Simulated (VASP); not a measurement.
# Vibrational modes of NbAs₂

NbAs₂ in the monoclinic space group C2/m, a = 9.256 Å, b = 3.311 Å, c = 7.678 Å and β = 119.4°. Drawn are three of the zone-centre modes. The arrows give direction and relative size of each atom's displacement. Modes computed with PBEsol+D3(BJ) in VASP (10 × 10 × 10 k-points), at the computed lattice constants.

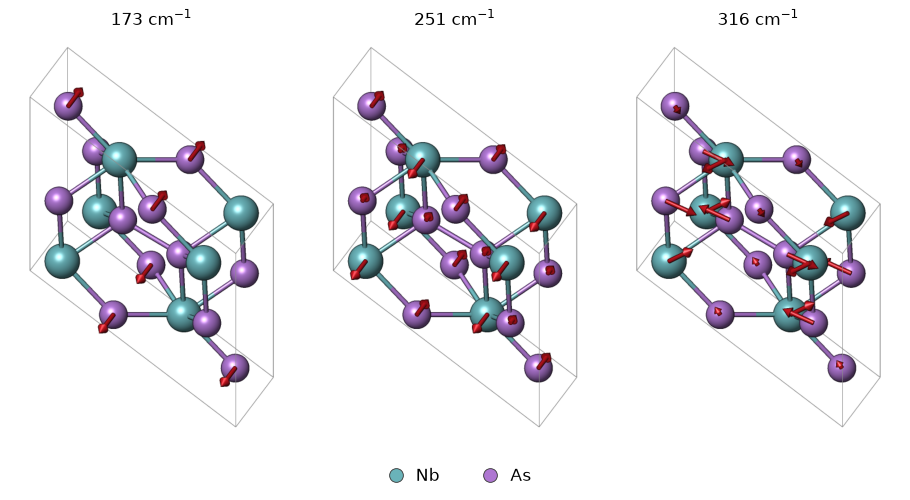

- The mode at 173 cm⁻¹: As has 99 % of the kinetic energy.
- The mode at 251 cm⁻¹: Nb has 59 % of the kinetic energy.
- The mode at 316 cm⁻¹: Nb has 53 % of the kinetic energy.

The run (VASP, finite displacements, PBEsol+D3(BJ), NbAs2, 6 atoms, k-mesh 10×10×10, cutoff 450 eV) took 9.6 min on 8 MPI ranks of AMD EPYC 9R45 (Zen 5), shared host.
